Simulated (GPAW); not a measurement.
Two runs on NaCuO2 (C2/m).

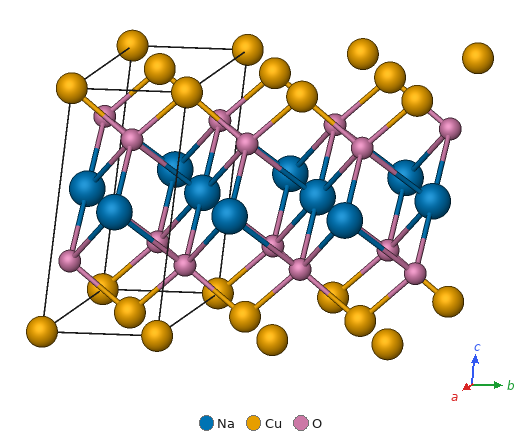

The structure (sodium blue, copper orange, oxygen pink). Bonds to atoms that aren't drawn are left out. 1×3×1 conventional cells are drawn. Some periodic images of atoms are drawn too.

```
Na Cu O
1.0
     3.17703   -1.37400    0.00000
     3.17703    1.37400    0.00000
    -3.12159    0.00000    5.24582
Na Cu O
1 1 2
Direct
  0.50000 0.50000 0.50000
  0.00000 0.00000 0.00000
  0.65500 0.65500 0.23000
  0.34500 0.34500 0.77000
```

The cell and positions come from the Crystallography Open Database and are kept as given unless a step says otherwise.

The first (GPAW, G0W0 on LDA, PAW, 4×4×2 mesh, 54 bands, screening to 65 eV, Godby-Needs plasmon pole) moved the gap on the mesh from 0.52 eV to 2.34 eV.

**Question.** What gap does the second give (GPAW, G0W0 with rALDA vertex on LDA, PAW, 4×4×2 mesh, 25 bands, screening to 39 eV, Godby-Needs plasmon pole)?

2.71 eV, that is +0.37 eV from the first. 

These stock PAW sets were not made for GW.

In the G0W0 with rALDA vertex run levels were corrected at 3 k points alone, so a gap called «on the mesh» is the least over those, and an edge elsewhere would be missed.

Measured cost of this study's runs, whether or not they are used above (GPAW, LDA, NaCuO2, 4 atoms, k-mesh 4×4×2, cutoff 600 eV), all on 4 MPI ranks of Arm Neoverse V2, shared host:

| run | bands | screening cutoff | frequencies | wall time |
| --- | --- | --- | --- | --- |
| states at fixed density | 64 | – | – | 11 s |
| GW | 54 | 65 eV | plasmon pole | 40 s |
| GW | 25 | 39 eV | plasmon pole | 13 s |

Each time is that of one step. Some steps read the files of earlier runs, which need not all be listed here.

[Paths, hosts, dates, memory and timing lines, banners, echoed tables and standing remarks are left out of the program output.]

[Logs are printed without paths, hosts, clocks, repeated set-up lines and the standing remarks that a program may print on its own settings, such as how far it seeks lower states.]

[Runs of the session that timed out or met a known fault of the program may be left out.]

[Hosts, paths, dates, database ids (printed as entryN), source tags and the programs' standing remarks are cut or masked in the printed files.]
